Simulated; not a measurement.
# Reflection and absorption of CsPbBr₃

CsPbBr₃ (space group Pnma, No. 62), with a = 8.244 Å, b = 11.735 Å and c = 8.198 Å. The program computed the response with LDA, from independent transitions between the bands, on a mesh of 4 × 2 × 4 k-points with the bands interpolated in between, with Gaussian lines of 0.17 eV full width. The curves follow from the dielectric function for the field along the crystal's 11.74 Å period.

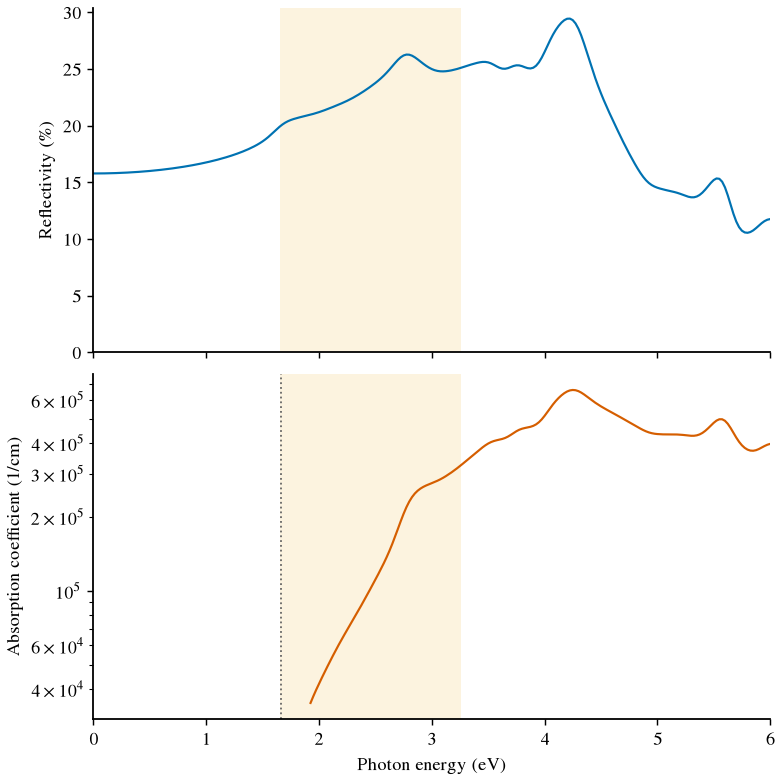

At normal incidence a surface in air reflects 16.7 % of light of 1.0 eV. In the range shown reflectivity peaks at 4.2 eV with 29 %. The dotted line marks the smallest vertical gap, 1.66 eV. The absorption curve is drawn from 1.9 eV on, since nearer the gap the width of the lines shapes it. At 3.0 eV the coefficient is 280000 per cm, so the intensity falls to 1/e within 36.4 nm. Visible light is shaded.

Excitons are missing, so measured absorption is stronger near its onset. Local fields are left out too. Two errors of the gap work against each other: LDA as a rule makes it too small, and leaving out spin–orbit coupling, which is sizeable for Pb, as a rule makes it too large.

Cost of the run (SCF, optical response and bands, LDA, CsPbBr3, 20 atoms, k-mesh 3×2×3, cutoff 420 eV, dense mesh 4×2×4): 6.6 min of wall time on 8 threads of Arm Neoverse V1, shared host.
